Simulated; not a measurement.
## Geometry relaxation, with input and output: SrC₂ (part 1 of 2)

System: SrC₂ (C2/c, 6 atoms in the cell).
Method: DFT RPBE, scalar-relativistic, plane waves, PAW, no spin polarisation.

The structure derives from an entry of the Crystallography Open Database. It belongs to a series of runs on one base structure; here: volume 19.583 Å³/atom. Figures and captions count atoms from 1; the log counts them from 0 in places.

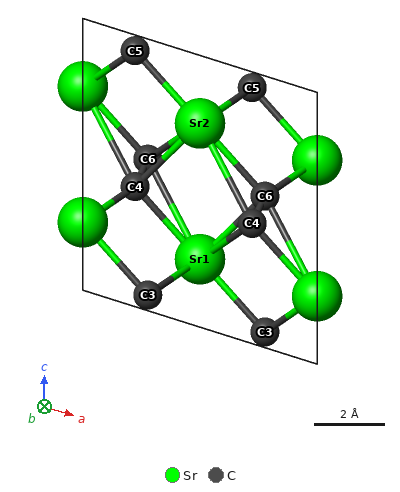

*The input geometry (ball-and-stick view of the cell 2 times as large as that of the calculation, set on its symmetry axes, along the b axis; atoms are numbered from 1 in the order of the input). An atom can appear more than once, as a periodic image.*

Input file:
```yaml
crystal:
  lattice:
    - [3.5351241858, -2.2285772921, -0.0170087224]
    - [3.5351241858, 2.2285772921, -0.0170087224]
    - [-2.3176972025, 0.0, 7.4683405406]
  atoms:
    - { symbol: Sr, position: [0.821002418, 0.178997582, 0.25] }
    - { symbol: Sr, position: [0.178997582, 0.821002418, 0.75] }
    - { symbol: C, position: [0.130934405, 0.4232230415, 0.0577650548] }
    - { symbol: C, position: [0.5767769585, 0.869065595, 0.4422349452] }
    - { symbol: C, position: [0.869065595, 0.5767769585, 0.9422349452] }
    - { symbol: C, position: [0.4232230415, 0.130934405, 0.5577650548] }
basis:
  ecutwfc: 420
  ecutrho_ratio: 4
kpoints:
  mp_grid: { grid: [6, 6, 4] }
hamiltonian:
  xc: rpbe
scf:
  occupations: { method: gaussian, width: 0.05 }
output:
  forces: true
  stress: true
  eigenvalues: true
relax:
  f_tol: 0.01
  max_steps: 40
  cell: { stress_tol: 0.1, fix: [volume] }
```

Run on 4 threads of Arm Neoverse V2, 24 GiB of memory available, shared host.

Command:
```bash
dft run input.yaml --threads 4 --pin off --max-ram 8192MiB --backend cpu --events-out ev --progress --plain --runs-dir out
```

What the program printed:
```
Engine: dft, aarch64-unknown-linux-gnu
Pseudopotentials: kind: paw
Pseudopotential: Sr, paw, valence charge 10, recommended cutoff 420 eV (normal), Sr.paw
Pseudopotential: C, paw, valence charge 4, recommended cutoff 420 eV (normal), C.paw
Functional definition: RPBE
  parameter kappa = 0.804
  parameter beta = 0.06672455060314922
  exchange = rpbe_x(kappa = kappa, mu = beta*pi^2/3)
  correlation = pbe_c(beta = beta)
Crystal: 6 atoms, lattice volume = 117.500 Å³
Basis set: ecut = 420 eV, 2259 PW (Γ), exchange–correlation on 60×60×108 points (8 copies of the dense FFT grid, shifted against one another)
Bands: 24, of which v1, the nominal top of the filled ones, is band 18 counted from 1 (17 counted from 0)
Symmetry: 4 space group operations
Space group: C2/c (ITA 15), of the structure as read, at distance tolerance 4.9e-5 Å
k-points: 47 of 144
Non-local potential: Sr, projectors of the file, l = 0: 3, l = 1: 2, l = 2: 2
Non-local potential: C, projectors of the file, l = 0: 2, l = 1: 2, l = 2: 1
PAW form: soft (Blöchl's): semilocal exchange-correlation on the pseudo side does not see the compensation charge
PAW frozen core: Sr, regenerated for the run's functional, and the local potential with it (the file was generated under x = pbe(κ = 0.804, μ = 0.2195149727645171), c = pbe(β = 0.06672455060314922))
PAW frozen core: C, regenerated for the run's functional, and the local potential with it (the file was generated under x = pbe(κ = 0.804, μ = 0.2195149727645171), c = pbe(β = 0.06672455060314922))
PAW one-centre angular grid: Sr, 110 points (default); XC on 64 Gauss nodes
PAW one-centre angular grid: C, 110 points (default); XC on 64 Gauss nodes
Initial density: superposition of atomic densities (neutral atoms: chi_scale 0, normalization atom), corrected by the library's trained network
Initial wavefunctions: pseudopotential atomic-orbital guess
Functional: x = rpbe, c = pbe(β = 0.06672455060314922)
SCF iter   1: F=—  HF=-8111.136348 eV  |F-HF|=—  |Δ(HF+E_count)|=         —  Δρ=3.24e-3  dr2=1.96e-2  ethr=1.77e-3  ⟨swp⟩=9.7  Hψ=7441  notcnv=0  defer=2
preconditioner: auto → Resta (q_TF=auto, 2.240 Å⁻¹)  ε∞=3.1  [insulator: Δε(μ)=2.361 eV  Ē_g=13.248 eV  σ=0.050 eV  W_gap=1.00  n_scr=26 (ndim 8)  ℏωp=19.4 eV  f_vac=0.000  D(μ)=0.00/eV (n_scr^D=0)  ε∞_Penn≈3.1]
SCF iter   2: F=—  HF=-8111.142934 eV  |F-HF|=—  |Δ(HF+E_count)|=   6.59e-3  Δρ=1.77e-3  dr2=2.66e-3  ethr=5.44e-5  ⟨swp⟩=2.4  Hψ=2322  notcnv=0  defer=39
SCF iter   3: F=—  HF=-8111.145765 eV  |F-HF|=—  |Δ(HF+E_count)|=   2.83e-3  Δρ=6.37e-4  dr2=5.44e-4  ethr=7.39e-6  ⟨swp⟩=2.2  Hψ=1666  notcnv=0  defer=39
SCF iter   4: F=—  HF=-8111.146241 eV  |F-HF|=—  |Δ(HF+E_count)|=   4.75e-4  Δρ=1.18e-4  dr2=1.63e-5  ethr=1.51e-6  ⟨swp⟩=2.0  Hψ=1426  notcnv=0  defer=39
SCF iter   5: F=—  HF=-8111.146296 eV  |F-HF|=—  |Δ(HF+E_count)|=   5.51e-5  Δρ=2.91e-5  dr2=9.96e-7  ethr=4.52e-8  ⟨swp⟩=2.0  Hψ=1802  notcnv=0  defer=39
SCF iter   6: F=-8111.146299 eV  HF=-8111.146299 eV  |F-HF|=2.13e-7  |Δ(HF+E_count)|=   3.09e-6  Δρ=6.88e-6  dr2=6.99e-8  ethr=2.78e-10  ⟨swp⟩=13.6  Hψ=7236  notcnv=0
SCF 1 converged in 6 iterations: F = -8111.146299 eV  dr2 = 6.99e-8
  greatest PAW one-centre occupation: 0.987 electrons in one spin orbital (limit 2), on the Sr atom at site 1 (counted from 0), in its partial waves of l = 0
relax step   1: F+E_penalty+E_count = -8111.14629903 eV  Δ(F+E_penalty+E_count) = +0.000e0 eV  max|allowed force component| = 3.582e-1 eV/Å  Δτ_max = 0.0000 Å  P = +1.200 GPa  Ω = 117.500 Å³  fix = [volume]  reactions: volume +1.200 GPa  (6 SCF iters, dr2 threshold 1.00e-7 eV, accepted)
Basis set: ecut = 420 eV, 2255 PW (Γ), exchange–correlation on 60×60×108 points (8 copies of the dense FFT grid, shifted against one another)
Initial density: handed on by an earlier stage of this run
Initial wavefunctions: those handed on with the density
iter 1 solved again at ethr=1.44e-5 eV; its pass at ethr=3.10e-3 eV (dr2=5.20e-3 eV) is discarded
SCF iter   1: F=—  HF=-8111.149301 eV  |F-HF|=—  |Δ(HF+E_count)|=         —  Δρ=2.73e-3  dr2=5.50e-3  ethr=1.44e-5  ⟨swp⟩=4.3  Hψ=8292  notcnv=0
preconditioner: auto → Resta (q_TF=auto, 2.240 Å⁻¹)  ε∞=3.1  [insulator: Δε(μ)=2.379 eV  Ē_g=13.273 eV  σ=0.050 eV  W_gap=1.00  n_scr=26 (ndim 8)  ℏωp=19.4 eV  f_vac=0.002  D(μ)=0.00/eV (n_scr^D=0)  ε∞_Penn≈3.1]
SCF iter   2: F=—  HF=-8111.148298 eV  |F-HF|=—  |Δ(HF+E_count)|=   1.00e-3  Δρ=1.32e-3  dr2=1.17e-3  ethr=1.44e-5  ⟨swp⟩=2.2  Hψ=1674  notcnv=0
SCF iter   3: F=—  HF=-8111.148166 eV  |F-HF|=—  |Δ(HF+E_count)|=   1.32e-4  Δρ=2.00e-4  dr2=3.47e-5  ethr=3.26e-6  ⟨swp⟩=2.7  Hψ=1900  notcnv=0
SCF iter   4: F=—  HF=-8111.148175 eV  |F-HF|=—  |Δ(HF+E_count)|=   9.14e-6  Δρ=4.59e-5  dr2=2.82e-6  ethr=9.64e-8  ⟨swp⟩=2.1  Hψ=1601  notcnv=0
SCF iter   5: F=-8111.148179 eV  HF=-8111.148178 eV  |F-HF|=2.91e-7  |Δ(HF+E_count)|=   3.14e-6  Δρ=1.22e-5  dr2=1.94e-7  ethr=1.67e-9  ⟨swp⟩=9.7  Hψ=6716  notcnv=0
SCF 2 converged in 5 iterations: F = -8111.148179 eV  dr2 = 1.94e-7
relax step   2: F+E_penalty+E_count = -8111.14817869 eV  Δ(F+E_penalty+E_count) = -1.880e-3 eV  max|allowed force component| = 1.047e-1 eV/Å  Δτ_max = 0.0302 Å  P = +1.757 GPa  Ω = 117.500 Å³  energy of the carried Pulay correction = -1.766e-17 eV  fix = [volume]  reactions: volume +1.757 GPa  (5 SCF iters, dr2 threshold 6.00e-7 eV, accepted)
iter 1 solved again at ethr=6.96e-6 eV; its pass at ethr=3.10e-3 eV (dr2=2.51e-3 eV) is discarded
SCF iter   1: F=—  HF=-8111.150269 eV  |F-HF|=—  |Δ(HF+E_count)|=         —  Δρ=1.89e-3  dr2=2.51e-3  ethr=6.96e-6  ⟨swp⟩=3.3  Hψ=7716  notcnv=0
preconditioner: auto → Resta (q_TF=auto, 2.240 Å⁻¹)  ε∞=3.1  [insulator: Δε(μ)=2.359 eV  Ē_g=13.273 eV  σ=0.050 eV  W_gap=1.00  n_scr=26 (ndim 8)  ℏωp=19.4 eV  f_vac=0.002  D(μ)=0.00/eV (n_scr^D=0)  ε∞_Penn≈3.1]
SCF iter   2: F=—  HF=-8111.149835 eV  |F-HF|=—  |Δ(HF+E_count)|=   4.33e-4  Δρ=9.08e-4  dr2=5.61e-4  ethr=6.96e-6  ⟨swp⟩=2.5  Hψ=1652  notcnv=0
SCF iter   3: F=—  HF=-8111.149765 eV  |F-HF|=—  |Δ(HF+E_count)|=   7.01e-5  Δρ=1.07e-4  dr2=1.60e-5  ethr=1.56e-6  ⟨swp⟩=2.1  Hψ=1555  notcnv=0
SCF iter   4: F=—  HF=-8111.149771 eV  |F-HF|=—  |Δ(HF+E_count)|=   5.36e-6  Δρ=3.70e-5  dr2=1.78e-6  ethr=4.45e-8  ⟨swp⟩=2.1  Hψ=1910  notcnv=0
SCF iter   5: F=-8111.149772 eV  HF=-8111.149772 eV  |F-HF|=1.69e-7  |Δ(HF+E_count)|=   8.60e-7  Δρ=1.16e-5  dr2=1.27e-7  ethr=1.67e-9  ⟨swp⟩=7.9  Hψ=6036  notcnv=0
SCF 3 converged in 5 iterations: F = -8111.149772 eV  dr2 = 1.27e-7
relax step   3: F+E_penalty+E_count = -8111.14977180 eV  Δ(F+E_penalty+E_count) = -1.593e-3 eV  max|allowed force component| = 5.126e-2 eV/Å  Δτ_max = 0.0154 Å  P = +1.737 GPa  Ω = 117.500 Å³  energy of the carried Pulay correction = -1.766e-17 eV  fix = [volume]  reactions: volume +1.737 GPa  (5 SCF iters, dr2 threshold 6.00e-7 eV, accepted)
iter 1 solved again at ethr=6.71e-7 eV; its pass at ethr=3.10e-3 eV (dr2=2.41e-4 eV) is discarded
SCF iter   1: F=—  HF=-8111.150055 eV  |F-HF|=—  |Δ(HF+E_count)|=         —  Δρ=5.60e-4  dr2=2.11e-4  ethr=6.71e-7  ⟨swp⟩=4.0  Hψ=8392  notcnv=0
preconditioner: auto → Resta (q_TF=auto, 2.240 Å⁻¹)  ε∞=3.1  [insulator: Δε(μ)=2.354 eV  Ē_g=13.274 eV  σ=0.050 eV  W_gap=1.00  n_scr=26 (ndim 8)  ℏωp=19.4 eV  f_vac=0.002  D(μ)=0.00/eV (n_scr^D=0)  ε∞_Penn≈3.1]
SCF iter   2: F=—  HF=-8111.150026 eV  |F-HF|=—  |Δ(HF+E_count)|=   2.94e-5  Δρ=2.78e-4  dr2=5.13e-5  ethr=5.86e-7  ⟨swp⟩=1.9  Hψ=1477  notcnv=0
SCF iter   3: F=—  HF=-8111.150025 eV  |F-HF|=—  |Δ(HF+E_count)|=   8.94e-7  Δρ=3.27e-5  dr2=1.20e-6  ethr=1.43e-7  ⟨swp⟩=2.3  Hψ=1612  notcnv=0
SCF iter   4: F=-8111.150026 eV  HF=-8111.150026 eV  |F-HF|=5.14e-8  |Δ(HF+E_count)|=   1.10e-6  Δρ=9.58e-6  dr2=1.45e-7  ethr=4.56e-10  ⟨swp⟩=8.6  Hψ=6670  notcnv=0
SCF 4 converged in 4 iterations: F = -8111.150026 eV  dr2 = 1.45e-7
relax step   4: F+E_penalty+E_count = -8111.15002603 eV  Δ(F+E_penalty+E_count) = -2.542e-4 eV  max|allowed force component| = 2.229e-2 eV/Å  Δτ_max = 0.0062 Å  P = +1.727 GPa  Ω = 117.500 Å³  fix = [volume]  reactions: volume +1.727 GPa  (4 SCF iters, dr2 threshold 1.64e-7 eV, accepted)
Basis set: ecut = 420 eV, 2257 PW (Γ), exchange–correlation on 60×60×108 points (8 copies of the dense FFT grid, shifted against one another)
iter 1 solved again at ethr=1.07e-7 eV; its pass at ethr=3.10e-3 eV (dr2=3.84e-5 eV) is discarded
SCF iter   1: F=—  HF=-8111.150065 eV  |F-HF|=—  |Δ(HF+E_count)|=         —  Δρ=2.45e-4  dr2=3.48e-5  ethr=1.07e-7  ⟨swp⟩=3.1  Hψ=7144  notcnv=0
preconditioner: auto → Resta (q_TF=auto, 2.240 Å⁻¹)  ε∞=3.1  [insulator: Δε(μ)=2.360 eV  Ē_g=13.276 eV  σ=0.050 eV  W_gap=1.00  n_scr=26 (ndim 8)  ℏωp=19.4 eV  f_vac=0.002  D(μ)=0.00/eV (n_scr^D=0)  ε∞_Penn≈3.1]
SCF iter   2: F=—  HF=-8111.150061 eV  |F-HF|=—  |Δ(HF+E_count)|=   4.17e-6  Δρ=1.18e-4  dr2=7.44e-6  ethr=9.68e-8  ⟨swp⟩=2.2  Hψ=1596  notcnv=0
SCF iter   3: F=—  HF=-8111.150064 eV  |F-HF|=—  |Δ(HF+E_count)|=   3.04e-6  Δρ=1.44e-5  dr2=1.68e-7  ethr=2.07e-8  ⟨swp⟩=2.7  Hψ=1613  notcnv=0
SCF iter   4: F=-8111.150064 eV  HF=-8111.150064 eV  |F-HF|=1.39e-8  |Δ(HF+E_count)|=   8.83e-8  Δρ=3.90e-6  dr2=1.81e-8  ethr=8.62e-11  ⟨swp⟩=8.0  Hψ=6124  notcnv=0
SCF 5 converged in 4 iterations: F = -8111.150064 eV  dr2 = 1.81e-8
relax step   5: F+E_penalty+E_count = -8111.15006421 eV  Δ(F+E_penalty+E_count) = -3.818e-5 eV  max|allowed force component| = 2.379e-3 eV/Å  Δτ_max = 0.0013 Å  P = +1.766 GPa  Ω = 117.500 Å³  energy of the carried Pulay correction = -7.065e-17 eV  fix = [volume]  reactions: volume +1.766 GPa  (4 SCF iters, dr2 threshold 3.10e-8 eV, accepted)
Initial wavefunctions: pseudopotential atomic-orbital guess (no wavefunctions were taken with the density)
iter 1 solved again at ethr=1.40e-6 eV; its pass at ethr=3.10e-3 eV (dr2=5.02e-4 eV) is discarded
SCF iter   1: F=—  HF=-8111.150030 eV  |F-HF|=—  |Δ(HF+E_count)|=         —  Δρ=7.61e-6  dr2=4.36e-8  ethr=1.40e-6  ⟨swp⟩=3.6  Hψ=10742  notcnv=0
eigensolver tolerance schedule: the retry pair's looser diagonalisation over-reported the residual by 11527.99 of it (diagonalisation noise at an unbounded share of the residual, at the tolerance the schedule requests for it); recorded, not acted on — ethr = c·dr2/N_el stays at c = 1.0e-1
preconditioner: auto → Resta (q_TF=auto, 2.240 Å⁻¹)  ε∞=3.1  [insulator: Δε(μ)=2.358 eV  Ē_g=13.275 eV  σ=0.050 eV  W_gap=1.00  n_scr=26 (ndim 8)  ℏωp=19.4 eV  f_vac=0.002  D(μ)=0.00/eV (n_scr^D=0)  ε∞_Penn≈3.1]
SCF iter   2: F=—  HF=-8111.150032 eV  |F-HF|=—  |Δ(HF+E_count)|=   2.50e-6  Δρ=4.10e-6  dr2=1.41e-8  ethr=1.21e-10  ⟨swp⟩=4.0  Hψ=3184  notcnv=0
SCF iter   3: F=—  HF=-8111.150032 eV  |F-HF|=—  |Δ(HF+E_count)|=   1.32e-8  Δρ=2.43e-6  dr2=5.07e-9  ethr=3.92e-11  ⟨swp⟩=2.1  Hψ=1431  notcnv=0
SCF iter   4: F=—  HF=-8111.150032 eV  |F-HF|=—  |Δ(HF+E_count)|=   1.06e-8  Δρ=6.11e-7  dr2=4.06e-10  ethr=1.41e-11  ⟨swp⟩=2.0  Hψ=1663  notcnv=0
SCF iter   5: F=-8111.150032 eV  HF=-8111.150032 eV  |F-HF|=1.36e-11  |Δ(HF+E_count)|=  2.21e-10  Δρ=3.40e-7  dr2=1.20e-10  ethr=1.00e-12  ⟨swp⟩=7.0  Hψ=5292  notcnv=0
SCF 6 converged in 5 iterations: F = -8111.150032 eV  dr2 = 1.20e-10
relax step   6: F+E_penalty+E_count = -8111.15003242 eV  Δ(F+E_penalty+E_count) = +3.179e-5 eV  max|allowed force component| = 2.391e-3 eV/Å  Δτ_max = 0.0000 Å  P = +1.767 GPa  Ω = 117.500 Å³  fix = [volume]  reactions: volume +1.767 GPa  stress off target by 1.46e-2 GPa on what of the cell is left free  SCF on the basis re-selected at this cell (its energy is not comparable with the rows above)  (5 SCF iters)
```

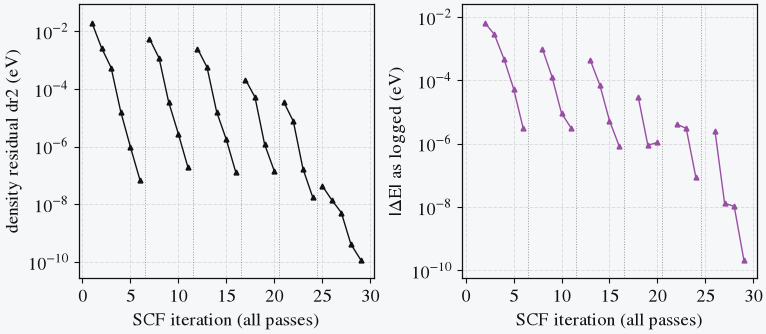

*Convergence of the self-consistent field: density residual dr2 and size of the energy change against the SCF iteration. The dotted lines part the SCF passes of the relaxation: geometry steps, rejected trials and re-solves on a re-selected basis.*

The 6 passes take 4 to 6 iterations each, 29 in all.

The RPBE fixed-volume relaxation behind this (6 atoms in its input) needed 13 s of wall time on 4 threads of Arm Neoverse V2. The machine was shared with other jobs. The program was a development build.
